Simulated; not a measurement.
# Molecular dynamics, with input and output: C$_{2}$H$_{8}$SSi (part 1 of 2)

C$_{2}$H$_{8}$SSi, computed with RKS r2SCAN-d4/6-31G*.

The geometry comes from this level: PBE0-D4/def2-TZVP. Figures and captions count atoms from 1; the log counts them from 0 in places.

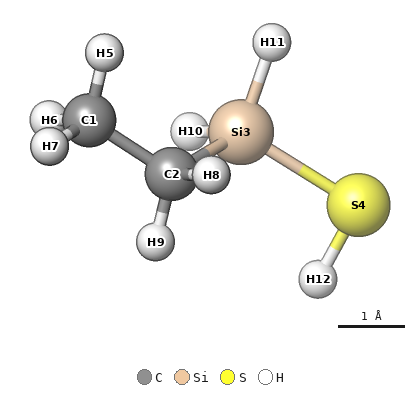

The input geometry (ball-and-stick view, seen at a tilt; atoms are numbered from 1 in the order of the input).

## Input
```yaml
crystal:
  periodic: [false, false, false]
  atoms:
    - {symbol: C, position_ang: [-0.166622, 1.719013, 0.009617]}
    - {symbol: C, position_ang: [-0.592400, 0.276287, 0.270388]}
    - {symbol: Si, position_ang: [0.772425, -0.956014, -0.077707]}
    - {symbol: S, position_ang: [0.199043, -2.978950, 0.333485]}
    - {symbol: H, position_ang: [0.674667, 2.008406, 0.644728]}
    - {symbol: H, position_ang: [0.143191, 1.864812, -1.028554]}
    - {symbol: H, position_ang: [-0.982443, 2.418162, 0.208877]}
    - {symbol: H, position_ang: [-0.911144, 0.143668, 1.309158]}
    - {symbol: H, position_ang: [-1.456803, 0.012514, -0.348998]}
    - {symbol: H, position_ang: [1.215991, -0.820193, -1.492359]}
    - {symbol: H, position_ang: [1.937563, -0.725786, 0.816042]}
    - {symbol: H, position_ang: [-0.756470, -3.017120, -0.610678]}
basis:
  gaussian: {orbitals: "6-31G*"}
hamiltonian: {xc: {name: r2SCAN}, dispersion: d4}
md: {timestep: 2 fs, n_steps: 20, ensemble: nve, temperature: 300, initial_velocities: maxwell_boltzmann, seed: 469}
```

Hardware: 4 threads of Intel Xeon @ 2.50GHz, 15 GiB of memory available, shared host.

Run as:
```bash
dft run in.yaml --threads 4 --pin off --events-out ev --progress --plain --max-ram 10444MiB
```

## What the program printed
```
Functional definition: r2SCAN
  name "r2SCAN"
  cite "Furness, Kaplan, Ning, Perdew & Sun, J. Phys. Chem. Lett. 11, 8208 (2020) doi:10.1021/acs.jpclett.0c02405"
  cite "Furness, Kaplan, Ning, Perdew & Sun, J. Phys. Chem. Lett. 11, 9248 (2020) doi:10.1021/acs.jpclett.0c03077"
  parent r2scan
  parameter k0 = 0.174
  parameter k1 = 0.065
  parameter a1 = 4.9479
  exchange = r2scan_x(k0 = k0, k1 = k1, a1 = a1)
  correlation = r2scan_c
1110 factors; their error is unknown
mean field evaluation 1: about -20908.4120 eV, gradient 5.0e1 eV
mean field evaluation 2: about -20903.0488 eV, gradient 6.6e1 eV
mean field evaluation 4: about -20914.4796 eV, gradient 2.5e0 eV
mean field evaluation 8: about -20914.4968 eV, gradient 5.2e-2 eV
mean field evaluation 16: about -20914.4117 eV, gradient 1.6e-4 eV
mean field -20914.41168177 eV, -768.5904530077 hartree, gradient 1.6e-5 eV, S^2 0.000000; 0 other end points of the search recorded, 0 dependent functions left out
the calculation of the forces begins
reference -20914.41169102 eV, -768.5904533476 hartree; 25, 25 occupied and 59, 59 virtual orbitals, 1110 factors
md step     0: t =     0.00 fs  T =   300.0 K  F+E_penalty+E_count = -20914.47375732 eV  E_kin = 0.387780 eV  conserved = -20914.08597732 eV  (28 SCF iters)
these checks for a lower state are left out or cut short: starts, cluster_reference, orbital_swaps, neighbouring_geometries, increment
1110 factors; their error is unknown
mean field -20914.29547813 eV, -768.5861826027 hartree, gradient 1.5e-5 eV, S^2 0.000000; 0 other end points of the search recorded, 0 dependent functions left out
[... from here on the field's lines of each further geometry are left out, up to the last ...]
md step     1: t =     2.00 fs  T =   225.4 K  F+E_penalty+E_count = -20914.35760523 eV  E_kin = 0.291384 eV  conserved = -20914.06622135 eV  (28 SCF iters, 3 dispersion substeps)
md step     2: t =     4.00 fs  T =   144.2 K  F+E_penalty+E_count = -20914.24708228 eV  E_kin = 0.186449 eV  conserved = -20914.06063322 eV  (28 SCF iters, 3 dispersion substeps)
md step     3: t =     6.00 fs  T =   124.3 K  F+E_penalty+E_count = -20914.23206318 eV  E_kin = 0.160712 eV  conserved = -20914.07135079 eV  (29 SCF iters, 3 dispersion substeps)
md step     4: t =     8.00 fs  T =   101.8 K  F+E_penalty+E_count = -20914.19225371 eV  E_kin = 0.131533 eV  conserved = -20914.06072033 eV  (29 SCF iters, 3 dispersion substeps)
md step     5: t =    10.00 fs  T =   124.6 K  F+E_penalty+E_count = -20914.22900161 eV  E_kin = 0.161052 eV  conserved = -20914.06795003 eV  (30 SCF iters, 3 dispersion substeps)
md step     6: t =    12.00 fs  T =   158.8 K  F+E_penalty+E_count = -20914.27400770 eV  E_kin = 0.205219 eV  conserved = -20914.06878847 eV  (28 SCF iters, 3 dispersion substeps)
md step     7: t =    14.00 fs  T =   174.4 K  F+E_penalty+E_count = -20914.29634771 eV  E_kin = 0.225381 eV  conserved = -20914.07096646 eV  (29 SCF iters, 3 dispersion substeps)
md step     8: t =    16.00 fs  T =   155.8 K  F+E_penalty+E_count = -20914.27164403 eV  E_kin = 0.201435 eV  conserved = -20914.07020923 eV  (28 SCF iters, 3 dispersion substeps)
md step     9: t =    18.00 fs  T =   136.6 K  F+E_penalty+E_count = -20914.23474192 eV  E_kin = 0.176584 eV  conserved = -20914.05815811 eV  (29 SCF iters, 3 dispersion substeps)
md step    10: t =    20.00 fs  T =   186.1 K  F+E_penalty+E_count = -20914.31455605 eV  E_kin = 0.240529 eV  conserved = -20914.07402700 eV  (29 SCF iters, 3 dispersion substeps)
md step    11: t =    22.00 fs  T =   196.1 K  F+E_penalty+E_count = -20914.32812029 eV  E_kin = 0.253527 eV  conserved = -20914.07459291 eV  (29 SCF iters, 3 dispersion substeps)
md step    12: t =    24.00 fs  T =   136.3 K  F+E_penalty+E_count = -20914.24098072 eV  E_kin = 0.176207 eV  conserved = -20914.06477331 eV  (29 SCF iters, 3 dispersion substeps)
md step    13: t =    26.00 fs  T =   103.6 K  F+E_penalty+E_count = -20914.19579495 eV  E_kin = 0.133897 eV  conserved = -20914.06189838 eV  (29 SCF iters, 3 dispersion substeps)
md step    14: t =    28.00 fs  T =   131.0 K  F+E_penalty+E_count = -20914.23674901 eV  E_kin = 0.169389 eV  conserved = -20914.06736001 eV  (30 SCF iters, 3 dispersion substeps)
md step    15: t =    30.00 fs  T =   162.8 K  F+E_penalty+E_count = -20914.28238603 eV  E_kin = 0.210436 eV  conserved = -20914.07194989 eV  (29 SCF iters, 3 dispersion substeps)
md step    16: t =    32.00 fs  T =   180.9 K  F+E_penalty+E_count = -20914.29626608 eV  E_kin = 0.233815 eV  conserved = -20914.06245145 eV  (29 SCF iters, 3 dispersion substeps)
md step    17: t =    34.00 fs  T =   226.3 K  F+E_penalty+E_count = -20914.36774618 eV  E_kin = 0.292520 eV  conserved = -20914.07522652 eV  (29 SCF iters, 3 dispersion substeps)
md step    18: t =    36.00 fs  T =   211.3 K  F+E_penalty+E_count = -20914.34836504 eV  E_kin = 0.273106 eV  conserved = -20914.07525941 eV  (28 SCF iters, 3 dispersion substeps)
md step    19: t =    38.00 fs  T =   128.8 K  F+E_penalty+E_count = -20914.22922561 eV  E_kin = 0.166508 eV  conserved = -20914.06271794 eV  (29 SCF iters, 3 dispersion substeps)
the calculation of the forces begins
reference -20914.11070667 eV, -768.5793923767 hartree; 25, 25 occupied and 59, 59 virtual orbitals, 1110 factors
1110 factors; their error is unknown
mean field evaluation 192: about -20914.1107 eV, gradient 4.3e-3 eV
mean field -20914.11069734 eV, -768.5793920338 hartree, gradient 3.0e-5 eV, S^2 0.000000; 1 other end points of the search recorded, 0 dependent functions left out
the calculation of the forces begins
reference -20914.11070667 eV, -768.5793923767 hartree; 25, 25 occupied and 59, 59 virtual orbitals, 1110 factors
md step    20: t =    40.00 fs  T =    84.8 K  F+E_penalty+E_count = -20914.17269939 eV  E_kin = 0.109602 eV  conserved = -20914.06309715 eV  (28 SCF iters, 3 dispersion substeps)
```

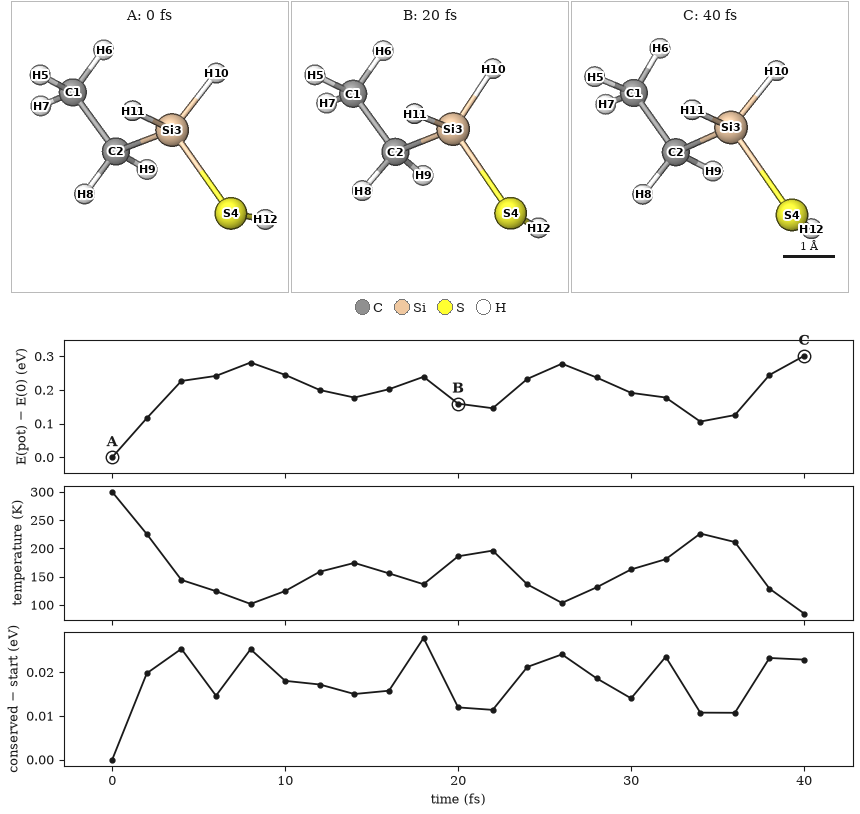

Frames of the molecular dynamics (ball-and-stick, seen at a tilt) above the curves, on which the letters mark them. The trajectory kept here has 21 frames over 40 fs. The temperature starts at 300 K, ranges from 85 to 300 K and averages 159 K over the second half. The potential energy ends 0.301 eV above its first value. The conserved quantity stays within 0.028 eV. After an unweighted best fit of the last frame on the first, the root-mean-square displacement is 0.16 Å, and H12 has moved furthest (0.31 Å).

```
Total energy: -20914.17270872 eV, -768.5816709102 hartree
Atom 0 at    -0.240383     1.730238    -0.034288 Å, force    -0.294832    -0.097775     0.366133 eV/Å
Atom 1 at    -0.532676     0.223508     0.325199 Å, force    -0.219205     1.562874    -0.578384 eV/Å
Atom 2 at     0.842142    -0.933310    -0.068952 Å, force     1.277440    -0.792681     0.310441 eV/Å
Atom 3 at     0.152892    -2.991083     0.317044 Å, force     0.476185     0.518505     0.053926 eV/Å
Atom 4 at     0.489743     2.160250     0.642629 Å, force     0.538272    -0.111643     0.249766 eV/Å
Atom 5 at     0.080181     1.976222    -1.041511 Å, force     0.480511    -0.711098    -0.502302 eV/Å
Atom 6 at    -1.075037     2.422084     0.059494 Å, force    -0.822022    -0.323417     0.394806 eV/Å
Atom 7 at    -0.894642     0.151310     1.353770 Å, force     0.097887    -0.084833     0.119155 eV/Å
Atom 8 at    -1.320071    -0.187246    -0.309579 Å, force    -0.547455     0.229866    -0.151645 eV/Å
Atom 9 at     1.190290    -0.762971    -1.554686 Å, force    -0.011833    -0.051360     0.761521 eV/Å
Atom 10 at     2.069569    -0.773932     0.879324 Å, force    -0.750955    -0.129026    -0.854836 eV/Å
Atom 11 at    -0.982812    -2.852812    -0.382187 Å, force    -0.223993    -0.009413    -0.168581 eV/Å
Dipole moment:    -0.234021     0.470174    -0.125660 e Å
```

## Trajectory as extended XYZ (Å, eV, eV/Å), 21 frames, from step=0 to step=20
```
12
Properties=species:S:1:pos:R:3:forces:R:3 step=0 time_fs=0.0 energy=-20914.47376 temperature=300.0
C    -0.1666    1.7190    0.0096    0.0507   0.0874  -0.0270
C    -0.5924    0.2763    0.2704   -0.0528  -0.1118   0.0185
Si    0.7724   -0.9560   -0.0777    0.2238   0.0627   0.0074
S     0.1990   -2.9790    0.3335    0.0583  -0.1570   0.1277
H     0.6747    2.0084    0.6447    0.1078   0.0366   0.0892
H     0.1432    1.8648   -1.0286    0.0345   0.0202  -0.1408
H    -0.9824    2.4182    0.2089   -0.1184   0.0939   0.0300
H    -0.9111    0.1437    1.3092   -0.0641   0.0080   0.1410
H    -1.4568    0.0125   -0.3490   -0.1509   0.0037  -0.0768
H     1.2160   -0.8202   -1.4924    0.0225   0.0117  -0.0704
H     1.9376   -0.7258    0.8160    0.0377   0.0095   0.0175
H    -0.7565   -3.0171   -0.6107   -0.1493  -0.0649  -0.1161
12
Properties=species:S:1:pos:R:3:forces:R:3 step=1 time_fs=2.0 energy=-20914.35761 temperature=225.4
C    -0.1738    1.7386   -0.0038    0.6835  -0.8812   1.5637
C    -0.5932    0.2653    0.2831   -0.3029   0.2092  -0.5591
Si    0.7791   -0.9612   -0.0805   -0.9197   0.0096   0.1022
S     0.1976   -2.9739    0.3314    0.4119  -0.3019   0.5254
H     0.6987    1.9812    0.6688   -0.7877   0.0675  -0.4755
H     0.1957    1.8400   -1.0148   -0.1799   0.2968  -0.5472
H    -1.0122    2.4040    0.2370    0.2262   0.1894  -0.2982
H    -0.9140    0.1334    1.3257    0.0155   0.0732  -0.0198
H    -1.4658   -0.0094   -0.3475    0.1790   0.1364   0.2181
H     1.2155   -0.8410   -1.4653    0.2376   0.1187  -0.6332
H     1.8648   -0.7296    0.8268    0.9632   0.1516   0.6100
H    -0.7635   -3.0119   -0.5798   -0.5267  -0.0694  -0.4865
12
Properties=species:S:1:pos:R:3:forces:R:3 step=2 time_fs=4.0 energy=-20914.24708 temperature=144.2
C    -0.1788    1.7553   -0.0123    0.8231  -1.6776   1.5794
C    -0.5949    0.2549    0.2939   -0.2978   0.5223  -0.8339
Si    0.7844   -0.9664   -0.0832   -1.1895   0.1290   0.2472
S     0.1967   -2.9691    0.3300    0.1838  -0.4711   0.3646
H     0.6926    1.9565    0.6746   -0.8173   0.2869  -0.4430
H     0.2413    1.8265   -1.0220   -0.5890   0.4001  -0.1237
H    -1.0332    2.3970    0.2537    0.4462   0.2345  -0.5390
H    -0.9163    0.1259    1.3415    0.1026   0.1134  -0.1702
H    -1.4679   -0.0261   -0.3377    0.2069   0.1724   0.2708
H     1.2242   -0.8573   -1.4625    0.3041   0.1783  -0.7043
H     1.8288   -0.7277    0.8609    1.1364   0.1507   0.6433
H    -0.7907   -3.0093   -0.5676   -0.3094  -0.0389  -0.2912
12
Properties=species:S:1:pos:R:3:forces:R:3 step=3 time_fs=6.0 energy=-20914.23206 temperature=124.3
C    -0.1811    1.7666   -0.0156    0.3298  -2.3232   0.6482
C    -0.5976    0.2462    0.3021    0.0779   0.8703  -0.8840
Si    0.7882   -0.9715   -0.0855   -0.4635   0.4660   0.5055
S     0.1960   -2.9650    0.3291   -0.3582  -0.6380  -0.0628
H     0.6552    1.9429    0.6635    0.0239   0.5688   0.2044
H     0.2643    1.8284   -1.0339   -0.8693   0.3787   0.3495
H    -1.0372    2.3991    0.2497    0.3401   0.3145  -0.5798
H    -0.9147    0.1228    1.3508    0.1448   0.1129  -0.1440
H    -1.4621   -0.0362   -0.3175   -0.1093   0.0903   0.0362
H     1.2445   -0.8668   -1.4866    0.1714   0.1797  -0.1890
H     1.8364   -0.7199    0.9197    0.4779  -0.0315  -0.0564
H    -0.8297   -3.0082   -0.5665    0.2345   0.0113   0.1722
12
Properties=species:S:1:pos:R:3:forces:R:3 step=4 time_fs=8.0 energy=-20914.19225 temperature=101.8
C    -0.1824    1.7705   -0.0169   -0.3699  -2.5902   0.1121
C    -0.6001    0.2403    0.3075    0.4836   1.1644  -0.9167
Si    0.7913   -0.9758   -0.0872    0.3203   0.7960   0.6320
S     0.1949   -2.9616    0.3280   -0.6540  -0.7606  -0.2628
H     0.6187    1.9510    0.6602    0.8216   0.7024   0.7607
H     0.2540    1.8448   -1.0324   -0.6998   0.2636   0.2465
H    -1.0281    2.4132    0.2236    0.0468   0.3421  -0.4390
H    -0.9075    0.1240    1.3546    0.1370   0.0840   0.0124
H    -1.4605   -0.0428   -0.2959   -0.4051   0.0033  -0.2096
H     1.2713   -0.8694   -1.5180   -0.0237   0.1533   0.4199
H     1.8623   -0.7134    0.9763   -0.1920  -0.2063  -0.7548
H    -0.8598   -3.0067   -0.5588    0.5352   0.0480   0.3993
12
Properties=species:S:1:pos:R:3:forces:R:3 step=5 time_fs=10.0 energy=-20914.22900 temperature=124.6
C    -0.1848    1.7661   -0.0178   -0.2259  -2.0652   1.0543
C    -0.6010    0.2382    0.3099    0.4264   1.2400  -1.0577
Si    0.7948   -0.9791   -0.0879    0.6807   0.9890   0.6209
S     0.1930   -2.9591    0.3267   -0.4984  -0.8190  -0.0959
H     0.6136    1.9860    0.6861    0.2695   0.4151   0.1232
H     0.2170    1.8712   -1.0215   -0.1589   0.0884  -0.3232
H    -1.0173    2.4404    0.1806   -0.1066   0.1357  -0.1986
H    -0.8951    0.1284    1.3588    0.1181   0.0527   0.0875
H    -1.4744   -0.0493   -0.2824   -0.2355   0.0565  -0.1342
H     1.2973   -0.8661   -1.5333   -0.1524   0.1244   0.7305
H     1.8808   -0.7148    1.0040   -0.4938  -0.2733  -1.0499
H    -0.8693   -3.0034   -0.5358    0.3768   0.0556   0.2432
```

The run behind this (12 atoms in its input) took 35 s of wall time on 4 threads of Intel Xeon Platinum 8259CL. The machine was shared with other jobs. The program was a development build.
